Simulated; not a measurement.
Geometry relaxation of K₂MgF₄ (part 1 of 2)

System: K₂MgF₄ (I4/mmm, 7 atoms in the cell).
Method: DFT, r2SCAN, plane waves, PAW, no spin polarisation.

The structure derives from a Materials Project entry. The geometry comes from this level: PBE. Figures and captions count atoms from 1; the log counts them from 0 in places.

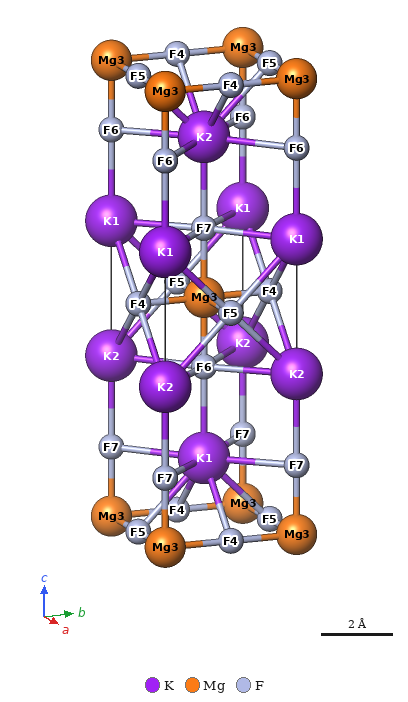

Figure 1. The starting structure (ball-and-stick view of the cell 2 times as large as that of the calculation, set on its symmetry axes, seen slightly off an axis; atoms are numbered from 1 in the order of the input). An atom can appear more than once, as a periodic image.

### Input file
```yaml
crystal:
  lattice:
    - [-2.0188769904, 2.0188769904, 6.6734703971]
    - [2.0188769904, -2.0188769904, 6.6734703971]
    - [2.0188769904, 2.0188769904, -6.6734703971]
  atoms:
    - { symbol: K, position: [0.647897005, 0.647897005, 0.0] }
    - { symbol: K, position: [0.352102995, 0.352102995, 0.0] }
    - { symbol: Mg, position: [0.0, 0.0, 0.0] }
    - { symbol: F, position: [0.5, 0.0, 0.5] }
    - { symbol: F, position: [0.0, 0.5, 0.5] }
    - { symbol: F, position: [0.8480655129, 0.8480655129, 0.0] }
    - { symbol: F, position: [0.1519344871, 0.1519344871, 0.0] }
kpoints:
  mp_grid: { grid: [8, 8, 8] }
hamiltonian:
  xc: r2scan
scf:
  occupations: { method: fermi_dirac, width: 0.02 }
relax:
  f_tol: 0.005
  cell: {}
output:
  write_density: true
  write_potential: true
  elf: true
  volumetric_format: npy
```

Hardware: 4 threads of Intel Xeon (Emerald Rapids), 192 GiB of memory available, shared host.

Launch command:
```bash
dft run input.yaml --threads 4 --pin off --max-ram 5529MiB --backend cpu --events-out ev --progress --plain --runs-dir out
```

### What the program printed
```
basis.fft_grid_basis auto: the FFT boxes are laid along the combinations [[1, -1, 0], [0, 1, 0], [1, 0, 1]] of the cell's own vectors, 5.710, 7.259 and 4.038 Å long. The dense box has 45×54×30 points. Along the cell's own vectors, as sized, it would have 54×54×54, 2.16 times as many. Of the 16 symmetry operations that the crystal satisfies within crystal.symmetry.tolerance (time reversal apart; of a slab, those that keep its plane) the dense box along the cell's own vectors carries 16, and the one as laid loses 14 of those. basis.fft_grid_basis: typed keeps the cell's own vectors: state it where this run's energies or levels are differenced outside the engine with another run's, or held beside a run that keeps those vectors. Those combinations have planes normal to reciprocal vector 3, as the cell's own vectors have. Each planar average written beside output.write_density, output.write_potential has a row for each plane of the box: 30. The volumetric files lie along those combinations, not along the cell's own vectors: a cube or XSF file states them, and fields.json those of NumPy files.
Engine: dft, x86_64-unknown-linux-gnu
Pseudopotentials: kind: paw
Pseudopotential: K, paw, valence charge 9, recommended cutoff 500 eV (meta_gga), K.paw
Pseudopotential: Mg, paw, valence charge 10, recommended cutoff 500 eV (meta_gga), Mg.paw
Pseudopotential: F, paw, valence charge 7, recommended cutoff 500 eV (meta_gga), F.paw
Functional definition: r2SCAN
  parameter k0 = 0.174
  parameter k1 = 0.065
  parameter a1 = 4.9479
  exchange = r2scan_x(k0 = k0, k1 = k1, a1 = a1)
  correlation = r2scan_c
Crystal: 7 atoms, lattice volume = 108.801 Å³
Basis set: ecut = 500 eV, 2793 PW (Γ), FFT grids on a1−a2, a2, a1+a3, exchange–correlation on 180×216×120 points (64 copies of the dense FFT grid, shifted against one another)
Bands: 35, of which v1, the nominal top of the filled ones, is band 28 counted from 1 (27 counted from 0)
Symmetry: 16 space group operations
Space group: I4/mmm (ITA 139), of the structure as read, at distance tolerance 4.8e-5 Å
k-points: 59 of 512
Non-local potential: K, projectors of the file, l = 0: 3, l = 1: 2, l = 2: 2
Non-local potential: Mg, projectors of the file, l = 0: 3, l = 1: 2, l = 2: 1
Non-local potential: F, projectors of the file, l = 0: 2, l = 1: 2, l = 2: 1
PAW form: soft (Blöchl's): semilocal exchange-correlation on the pseudo side does not see the compensation charge
PAW frozen core: K, regenerated for the run's functional (the file was generated under x = pbe(κ = 0.804, μ = 0.2195149727645171), c = pbe(β = 0.06672455060314922))
PAW frozen core: Mg, regenerated for the run's functional (the file was generated under x = pbe(κ = 0.804, μ = 0.2195149727645171), c = pbe(β = 0.06672455060314922))
PAW frozen core: F, regenerated for the run's functional (the file was generated under x = pbe(κ = 0.804, μ = 0.2195149727645171), c = pbe(β = 0.06672455060314922))
PAW one-centre angular grid: K, 302 points (default); XC on 160 Gauss nodes
PAW one-centre angular grid: Mg, 302 points (default); XC on 224 Gauss nodes
PAW one-centre angular grid: F, 302 points (default); XC on 160 Gauss nodes
Initial density: superposition of atomic densities (neutral atoms: chi_scale 0, normalization atom), corrected by the library's trained network
Initial wavefunctions: pseudopotential atomic-orbital guess
Functional: x = r2scan, c = r2scan; τ floored in thin density (d = 2e-4 eV/Å³)
SCF iter   1: F=—  HF=-8262.379974 eV  |F-HF|=—  |Δ(HF+E_count)|=         —  Δρ=7.69e-3  dr2=5.49e-2  dr2_τ=1.20e-1  ethr=1.77e-3  ⟨swp⟩=8.3  Hψ=9988  notcnv=0  defer=2
preconditioner: auto → Resta (q_TF=auto, 2.442 Å⁻¹)  ε∞=2.7  [insulator: Δε(μ)=7.442 eV  Ē_g=18.344 eV  σ=0.020 eV  W_gap=1.00  n_scr=32 (ndim 8)  ℏωp=23.6 eV  f_vac=0.122  D(μ)=0.00/eV (n_scr^D=0)  ε∞_Penn≈2.7]
SCF iter   2: F=—  HF=-8262.514320 eV  |F-HF|=—  |Δ(HF+E_count)|=   1.34e-1  Δρ=3.53e-3  dr2=6.61e-3  dr2_τ=1.15e-3  ethr=9.80e-5  ⟨swp⟩=3.1  Hψ=4703  notcnv=0  defer=124
SCF iter   3: F=—  HF=-8262.513311 eV  |F-HF|=—  |Δ(HF+E_count)|=   1.01e-3  Δρ=1.18e-3  dr2=1.16e-3  dr2_τ=1.24e-4  ethr=1.18e-5  ⟨swp⟩=3.1  Hψ=3491  notcnv=0  defer=124
SCF iter   4: F=—  HF=-8262.512997 eV  |F-HF|=—  |Δ(HF+E_count)|=   3.14e-4  Δρ=2.97e-4  dr2=5.09e-5  dr2_τ=8.75e-6  ethr=2.08e-6  ⟨swp⟩=2.0  Hψ=2870  notcnv=0  defer=124
SCF iter   5: F=—  HF=-8262.512883 eV  |F-HF|=—  |Δ(HF+E_count)|=   1.14e-4  Δρ=8.36e-5  dr2=4.87e-6  dr2_τ=8.87e-7  ethr=9.09e-8  ⟨swp⟩=2.0  Hψ=3121  notcnv=0  defer=124
SCF iter   6: F=—  HF=-8262.512885 eV  |F-HF|=—  |Δ(HF+E_count)|=   1.45e-6  Δρ=3.81e-5  dr2=8.81e-7  dr2_τ=1.23e-7  ethr=8.69e-9  ⟨swp⟩=2.0  Hψ=3318  notcnv=0  defer=124
SCF iter   7: F=-8262.512885 eV  HF=-8262.512885 eV  |F-HF|=8.08e-8  |Δ(HF+E_count)|=   1.68e-7  Δρ=7.29e-6  dr2=4.70e-8  dr2_τ=9.06e-9  ethr=1.79e-10  ⟨swp⟩=6.0  Hψ=13604  notcnv=0
SCF 1 converged in 7 iterations: F = -8262.512885 eV  dr2 = 4.70e-8
  greatest PAW one-centre occupation: 1.000 electrons in one spin orbital (limit 2), on the Mg atom at site 2 (counted from 0), in its partial waves of l = 0
relax step   1: F+E_penalty+E_count = -8262.51288498 eV  Δ(F+E_penalty+E_count) = +0.000e0 eV  max|allowed force component| = 1.633e-1 eV/Å  Δτ_max = 0.0000 Å  P = -2.911 GPa  Ω = 108.801 Å³  (7 SCF iters, dr2 threshold 1.00e-7 eV, accepted)
Crystal: 7 atoms, lattice volume = 104.255 Å³
Basis set: ecut = 500 eV, 2655 PW (Γ), FFT grids on a1−a2, a2, a1+a3, exchange–correlation on 180×216×120 points (64 copies of the dense FFT grid, shifted against one another)
Initial density: handed on by an earlier stage of this run
Initial wavefunctions: those handed on with the density
iter 1 solved again at ethr=1.30e-4 eV; its pass at ethr=3.10e-3 eV (dr2=7.27e-2 eV) is discarded
SCF iter   1: F=—  HF=-8262.770165 eV  |F-HF|=—  |Δ(HF+E_count)|=         —  Δρ=7.63e-3  dr2=7.39e-2  dr2_τ=4.90e-1  ethr=1.30e-4  ⟨swp⟩=2.2  Hψ=10974  notcnv=0
preconditioner: auto → Resta (q_TF=auto, 2.460 Å⁻¹)  ε∞=2.7  [insulator: Δε(μ)=7.415 eV  Ē_g=18.412 eV  σ=0.020 eV  W_gap=1.00  n_scr=32 (ndim 8)  ℏωp=24.1 eV  f_vac=0.118  D(μ)=0.00/eV (n_scr^D=0)  ε∞_Penn≈2.7]
SCF iter   2: F=—  HF=-8262.549197 eV  |F-HF|=—  |Δ(HF+E_count)|=   2.21e-1  Δρ=3.15e-3  dr2=1.10e-2  dr2_τ=1.27e-3  ethr=1.30e-4  ⟨swp⟩=3.1  Hψ=4312  notcnv=0
SCF iter   3: F=—  HF=-8262.545883 eV  |F-HF|=—  |Δ(HF+E_count)|=   3.31e-3  Δρ=1.02e-3  dr2=8.26e-4  dr2_τ=9.85e-5  ethr=1.96e-5  ⟨swp⟩=3.0  Hψ=3807  notcnv=0
SCF iter   4: F=—  HF=-8262.545801 eV  |F-HF|=—  |Δ(HF+E_count)|=   8.20e-5  Δρ=4.00e-4  dr2=1.24e-4  dr2_τ=1.10e-5  ethr=1.48e-6  ⟨swp⟩=2.0  Hψ=3688  notcnv=0
SCF iter   5: F=—  HF=-8262.545678 eV  |F-HF|=—  |Δ(HF+E_count)|=   1.23e-4  Δρ=8.15e-5  dr2=6.00e-6  dr2_τ=6.78e-7  ethr=2.21e-7  ⟨swp⟩=2.0  Hψ=3257  notcnv=0
SCF iter   6: F=—  HF=-8262.545681 eV  |F-HF|=—  |Δ(HF+E_count)|=   3.30e-6  Δρ=5.80e-5  dr2=1.99e-6  dr2_τ=2.17e-7  ethr=1.25e-9  ⟨swp⟩=8.9  Hψ=16583  notcnv=0
SCF iter   7: F=-8262.545681 eV  HF=-8262.545681 eV  |F-HF|=4.64e-8  |Δ(HF+E_count)|=   2.15e-7  Δρ=1.10e-5  dr2=9.43e-8  dr2_τ=1.69e-8  ethr=1.25e-9  ⟨swp⟩=8.1  Hψ=13141  notcnv=0
SCF 2 converged in 7 iterations: F = -8262.545681 eV  dr2 = 9.43e-8
  Residual-converged pass: ⟨swp⟩=1.0  Hψ=2301  notcnv=0  max |occ|·‖R‖ = 7.1e-9 eV (tolerance 1.0e-8 eV)  dr2=9.43e-8  dr2_τ=1.69e-8  dr2_onsite=7.27e-9  max |Δocc| = 0.0e0
relax step   2: F+E_penalty+E_count = -8262.54568075 eV  Δ(F+E_penalty+E_count) = -3.280e-2 eV  max|allowed force component| = 2.746e-1 eV/Å  Δτ_max = 0.0562 Å  P = -0.906 GPa  Ω = 104.255 Å³  energy of the carried Pulay correction = +2.444e-3 eV  (7 SCF iters, dr2 threshold 7.00e-7 eV, accepted)
Crystal: 7 atoms, lattice volume = 102.064 Å³
Basis set: ecut = 500 eV, 2559 PW (Γ), FFT grids on a1−a2, a2, a1+a3, exchange–correlation on 180×216×120 points (64 copies of the dense FFT grid, shifted against one another)
iter 1 solved again at ethr=1.83e-4 eV; its pass at ethr=3.10e-3 eV (dr2=1.03e-1 eV) is discarded
SCF iter   1: F=—  HF=-8262.653535 eV  |F-HF|=—  |Δ(HF+E_count)|=         —  Δρ=8.92e-3  dr2=1.03e-1  dr2_τ=6.39e-1  ethr=1.83e-4  ⟨swp⟩=2.1  Hψ=10797  notcnv=0
preconditioner: auto → Resta (q_TF=auto, 2.469 Å⁻¹)  ε∞=2.6  [insulator: Δε(μ)=7.352 eV  Ē_g=19.985 eV  σ=0.020 eV  W_gap=1.00  n_scr=32 (ndim 8)  ℏωp=25.5 eV  f_vac=0.112  D(μ)=0.00/eV (n_scr^D=0)  ε∞_Penn≈2.6]
SCF iter   2: F=—  HF=-8262.571155 eV  |F-HF|=—  |Δ(HF+E_count)|=   8.24e-2  Δρ=3.57e-3  dr2=1.52e-2  dr2_τ=1.68e-3  ethr=1.83e-4  ⟨swp⟩=3.2  Hψ=4317  notcnv=0
SCF iter   3: F=—  HF=-8262.566506 eV  |F-HF|=—  |Δ(HF+E_count)|=   4.65e-3  Δρ=1.34e-3  dr2=1.26e-3  dr2_τ=1.32e-4  ethr=2.71e-5  ⟨swp⟩=3.1  Hψ=3912  notcnv=0
SCF iter   4: F=—  HF=-8262.566370 eV  |F-HF|=—  |Δ(HF+E_count)|=   1.36e-4  Δρ=4.71e-4  dr2=1.95e-4  dr2_τ=1.65e-5  ethr=2.25e-6  ⟨swp⟩=2.1  Hψ=3849  notcnv=0
SCF iter   5: F=—  HF=-8262.566224 eV  |F-HF|=—  |Δ(HF+E_count)|=   1.46e-4  Δρ=1.08e-4  dr2=1.04e-5  dr2_τ=1.16e-6  ethr=3.48e-7  ⟨swp⟩=2.6  Hψ=3311  notcnv=0
SCF iter   6: F=—  HF=-8262.566225 eV  |F-HF|=—  |Δ(HF+E_count)|=   1.45e-6  Δρ=4.53e-5  dr2=1.21e-6  dr2_τ=2.11e-7  ethr=1.86e-8  ⟨swp⟩=2.0  Hψ=3186  notcnv=0
SCF iter   7: F=-8262.566225 eV  HF=-8262.566226 eV  |F-HF|=7.05e-8  |Δ(HF+E_count)|=   6.69e-8  Δρ=1.77e-5  dr2=1.81e-7  dr2_τ=2.36e-8  ethr=1.25e-9  ⟨swp⟩=8.4  Hψ=13766  notcnv=0
SCF 3 converged in 7 iterations: F = -8262.566225 eV  dr2 = 1.81e-7
relax step   3: F+E_penalty+E_count = -8262.56622545 eV  Δ(F+E_penalty+E_count) = -2.054e-2 eV  max|allowed force component| = 2.159e-1 eV/Å  Δτ_max = 0.0631 Å  P = +0.672 GPa  Ω = 102.064 Å³  energy of the carried Pulay correction = +3.686e-3 eV  (7 SCF iters, dr2 threshold 7.00e-7 eV, accepted)
Crystal: 7 atoms, lattice volume = 103.064 Å³
Basis set: ecut = 500 eV, 2591 PW (Γ), FFT grids on a1−a2, a2, a1+a3, exchange–correlation on 180×216×120 points (64 copies of the dense FFT grid, shifted against one another)
iter 1 solved again at ethr=9.76e-6 eV; its pass at ethr=3.10e-3 eV (dr2=5.47e-3 eV) is discarded
SCF iter   1: F=—  HF=-8262.560156 eV  |F-HF|=—  |Δ(HF+E_count)|=         —  Δρ=2.29e-3  dr2=5.41e-3  dr2_τ=4.80e-2  ethr=9.76e-6  ⟨swp⟩=2.3  Hψ=10643  notcnv=0
preconditioner: auto → Resta (q_TF=auto, 2.465 Å⁻¹)  ε∞=2.6  [insulator: Δε(μ)=7.480 eV  Ē_g=20.045 eV  σ=0.020 eV  W_gap=1.00  n_scr=32 (ndim 8)  ℏωp=25.3 eV  f_vac=0.118  D(μ)=0.00/eV (n_scr^D=0)  ε∞_Penn≈2.6]
SCF iter   2: F=—  HF=-8262.572556 eV  |F-HF|=—  |Δ(HF+E_count)|=   1.24e-2  Δρ=9.53e-4  dr2=9.18e-4  dr2_τ=9.57e-5  ethr=9.65e-6  ⟨swp⟩=2.2  Hψ=3904  notcnv=0
SCF iter   3: F=—  HF=-8262.572306 eV  |F-HF|=—  |Δ(HF+E_count)|=   2.50e-4  Δρ=2.83e-4  dr2=4.79e-5  dr2_τ=7.67e-6  ethr=1.64e-6  ⟨swp⟩=2.0  Hψ=3452  notcnv=0
SCF iter   4: F=—  HF=-8262.572188 eV  |F-HF|=—  |Δ(HF+E_count)|=   1.18e-4  Δρ=1.09e-4  dr2=8.79e-6  dr2_τ=9.99e-7  ethr=8.56e-8  ⟨swp⟩=2.0  Hψ=3212  notcnv=0
SCF iter   5: F=—  HF=-8262.572188 eV  |F-HF|=—  |Δ(HF+E_count)|=   1.30e-7  Δρ=3.17e-5  dr2=8.48e-7  dr2_τ=1.16e-7  ethr=1.57e-8  ⟨swp⟩=2.0  Hψ=3404  notcnv=0
SCF iter   6: F=-8262.572188 eV  HF=-8262.572188 eV  |F-HF|=3.72e-9  |Δ(HF+E_count)|=   7.48e-8  Δρ=1.19e-5  dr2=8.38e-8  dr2_τ=1.07e-8  ethr=1.25e-9  ⟨swp⟩=8.0  Hψ=13243  notcnv=0
SCF 4 converged in 6 iterations: F = -8262.572188 eV  dr2 = 8.38e-8
relax step   4: F+E_penalty+E_count = -8262.57218814 eV  Δ(F+E_penalty+E_count) = -5.963e-3 eV  max|allowed force component| = 2.215e-2 eV/Å  Δτ_max = 0.0156 Å  P = -0.086 GPa  Ω = 103.064 Å³  energy of the carried Pulay correction = +3.114e-3 eV  (6 SCF iters, dr2 threshold 7.00e-7 eV, accepted)
Crystal: 7 atoms, lattice volume = 103.006 Å³
iter 1 solved again at ethr=5.45e-8 eV; its pass at ethr=3.10e-3 eV (dr2=3.05e-5 eV) is discarded
SCF iter   1: F=—  HF=-8262.572329 eV  |F-HF|=—  |Δ(HF+E_count)|=         —  Δρ=1.87e-4  dr2=3.36e-5  dr2_τ=3.13e-4  ethr=5.45e-8  ⟨swp⟩=3.2  Hψ=11529  notcnv=0
preconditioner: auto → Resta (q_TF=auto, 2.465 Å⁻¹)  ε∞=2.6  [insulator: Δε(μ)=7.489 eV  Ē_g=20.054 eV  σ=0.020 eV  W_gap=1.00  n_scr=32 (ndim 8)  ℏωp=25.3 eV  f_vac=0.117  D(μ)=0.00/eV (n_scr^D=0)  ε∞_Penn≈2.6]
SCF iter   2: F=—  HF=-8262.572577 eV  |F-HF|=—  |Δ(HF+E_count)|=   2.48e-4  Δρ=9.21e-5  dr2=8.39e-6  dr2_τ=5.88e-7  ethr=5.45e-8  ⟨swp⟩=2.0  Hψ=3849  notcnv=0
SCF iter   3: F=—  HF=-8262.572576 eV  |F-HF|=—  |Δ(HF+E_count)|=   1.24e-6  Δρ=2.71e-5  dr2=6.21e-7  dr2_τ=8.71e-8  ethr=1.50e-8  ⟨swp⟩=2.0  Hψ=3175  notcnv=0
SCF iter   4: F=-8262.572577 eV  HF=-8262.572577 eV  |F-HF|=5.33e-9  |Δ(HF+E_count)|=   3.36e-7  Δρ=1.20e-5  dr2=8.36e-8  dr2_τ=1.21e-8  ethr=2.30e-10  ⟨swp⟩=8.1  Hψ=13152  notcnv=0
SCF 5 converged in 4 iterations: F = -8262.572577 eV  dr2 = 8.36e-8
relax step   5: F+E_penalty+E_count = -8262.57257651 eV  Δ(F+E_penalty+E_count) = -3.884e-4 eV  max|allowed force component| = 2.097e-2 eV/Å  Δτ_max = 0.0010 Å  P = -0.053 GPa  Ω = 103.006 Å³  energy of the carried Pulay correction = +3.146e-3 eV  (4 SCF iters, dr2 threshold 1.29e-7 eV, accepted)
Crystal: 7 atoms, lattice volume = 102.846 Å³
Basis set: ecut = 500 eV, 2599 PW (Γ), FFT grids on a1−a2, a2, a1+a3, exchange–correlation on 180×216×120 points (64 copies of the dense FFT grid, shifted against one another)
iter 1 solved again at ethr=2.20e-7 eV; its pass at ethr=3.10e-3 eV (dr2=1.23e-4 eV) is discarded
SCF iter   1: F=—  HF=-8262.572622 eV  |F-HF|=—  |Δ(HF+E_count)|=         —  Δρ=3.12e-4  dr2=1.35e-4  dr2_τ=1.09e-3  ethr=2.20e-7  ⟨swp⟩=2.4  Hψ=10277  notcnv=0
preconditioner: auto → Resta (q_TF=auto, 2.465 Å⁻¹)  ε∞=2.6  [insulator: Δε(μ)=7.503 eV  Ē_g=20.063 eV  σ=0.020 eV  W_gap=1.00  n_scr=32 (ndim 8)  ℏωp=25.4 eV  f_vac=0.116  D(μ)=0.00/eV (n_scr^D=0)  ε∞_Penn≈2.6]
SCF iter   2: F=—  HF=-8262.573002 eV  |F-HF|=—  |Δ(HF+E_count)|=   3.80e-4  Δρ=1.49e-4  dr2=3.32e-5  dr2_τ=2.23e-6  ethr=2.20e-7  ⟨swp⟩=2.0  Hψ=3894  notcnv=0
SCF iter   3: F=—  HF=-8262.572869 eV  |F-HF|=—  |Δ(HF+E_count)|=   1.33e-4  Δρ=7.00e-5  dr2=3.65e-6  dr2_τ=4.25e-7  ethr=5.93e-8  ⟨swp⟩=2.0  Hψ=2932  notcnv=0
SCF iter   4: F=—  HF=-8262.572868 eV  |F-HF|=—  |Δ(HF+E_count)|=   2.79e-7  Δρ=2.32e-5  dr2=4.83e-7  dr2_τ=4.35e-8  ethr=6.51e-9  ⟨swp⟩=2.0  Hψ=3411  notcnv=0
SCF iter   5: F=—  HF=-8262.572868 eV  |F-HF|=—  |Δ(HF+E_count)|=   1.93e-8  Δρ=5.88e-6  dr2=4.50e-8  dr2_τ=6.05e-9  ethr=8.62e-10  ⟨swp⟩=2.1  Hψ=3256  notcnv=0
SCF iter   6: F=-8262.572868 eV  HF=-8262.572868 eV  |F-HF|=4.91e-10  |Δ(HF+E_count)|=   4.75e-9  Δρ=3.25e-6  dr2=6.34e-9  dr2_τ=7.48e-10  ethr=7.22e-11  ⟨swp⟩=7.0  Hψ=11699  notcnv=0
SCF 6 converged in 6 iterations: F = -8262.572868 eV  dr2 = 6.34e-9
relax step   6: F+E_penalty+E_count = -8262.57286834 eV  Δ(F+E_penalty+E_count) = -2.918e-4 eV  max|allowed force component| = 1.439e-3 eV/Å  Δτ_max = 0.0020 Å  P = +0.001 GPa  Ω = 102.846 Å³  energy of the carried Pulay correction = +3.238e-3 eV  (6 SCF iters, dr2 threshold 4.04e-8 eV, accepted)
Initial wavefunctions: pseudopotential atomic-orbital guess (no wavefunctions were taken with the density)
iter 1 solved again at ethr=4.33e-8 eV; its pass at ethr=3.10e-3 eV (dr2=2.42e-5 eV) is discarded
SCF iter   1: F=—  HF=-8262.568872 eV  |F-HF|=—  |Δ(HF+E_count)|=         —  Δρ=2.22e-4  dr2=4.94e-6  dr2_τ=1.89e-5  ethr=4.33e-8  ⟨swp⟩=3.5  Hψ=16457  notcnv=0
preconditioner: auto → Resta (q_TF=auto, 2.465 Å⁻¹)  ε∞=2.6  [insulator: Δε(μ)=7.501 eV  Ē_g=20.061 eV  σ=0.020 eV  W_gap=1.00  n_scr=32 (ndim 8)  ℏωp=25.4 eV  f_vac=0.116  D(μ)=0.00/eV (n_scr^D=0)  ε∞_Penn≈2.6]
SCF iter   2: F=—  HF=-8262.569060 eV  |F-HF|=—  |Δ(HF+E_count)|=   1.88e-4  Δρ=1.12e-4  dr2=1.44e-6  dr2_τ=2.43e-6  ethr=8.82e-9  ⟨swp⟩=2.0  Hψ=3190  notcnv=0
SCF iter   3: F=—  HF=-8262.569063 eV  |F-HF|=—  |Δ(HF+E_count)|=   2.87e-6  Δρ=2.67e-5  dr2=2.23e-7  dr2_τ=8.78e-8  ethr=2.56e-9  ⟨swp⟩=2.0  Hψ=3366  notcnv=0
SCF iter   4: F=—  HF=-8262.569063 eV  |F-HF|=—  |Δ(HF+E_count)|=   4.32e-9  Δρ=2.03e-6  dr2=1.99e-9  dr2_τ=5.36e-10  ethr=3.98e-10  ⟨swp⟩=2.0  Hψ=3392  notcnv=0
SCF iter   5: F=—  HF=-8262.569063 eV  |F-HF|=—  |Δ(HF+E_count)|=   1.63e-9  Δρ=6.55e-7  dr2=1.80e-10  dr2_τ=7.58e-11  ethr=3.55e-12  ⟨swp⟩=2.0  Hψ=3441  notcnv=0
SCF iter   6: F=-8262.569063 eV  HF=-8262.569063 eV  |F-HF|=1.64e-11  |Δ(HF+E_count)|=  2.04e-10  Δρ=2.23e-7  dr2=2.93e-11  dr2_τ=5.73e-12  ethr=1.00e-12  ⟨swp⟩=6.0  Hψ=9708  notcnv=0
SCF 7 converged in 6 iterations: F = -8262.569063 eV  dr2 = 2.93e-11
relax step   7: F+E_penalty+E_count = -8262.56906317 eV  Δ(F+E_penalty+E_count) = +3.805e-3 eV  max|allowed force component| = 1.863e-3 eV/Å  Δτ_max = 0.0000 Å  P = +0.029 GPa  Ω = 102.846 Å³  stress off target by 3.11e-2 GPa  SCF on the basis re-selected at this cell (its energy is not comparable with the rows above)  (6 SCF iters)
```

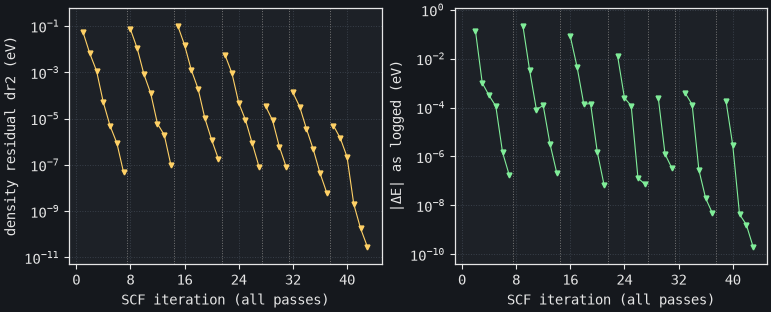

Figure 2. Convergence of the self-consistent field: density residual dr2 and size of the energy change against the SCF iteration. The dotted lines part the SCF passes of the relaxation: geometry steps, rejected trials and re-solves on a re-selected basis. The 7 passes take 4 to 7 iterations each, 43 in all.

Timing: the r2SCAN relaxation behind this (7 atoms in its input) needed 26 s of wall time on 4 threads of Intel Xeon Platinum 8559C (Emerald Rapids). The machine was shared, and the program was a development build.
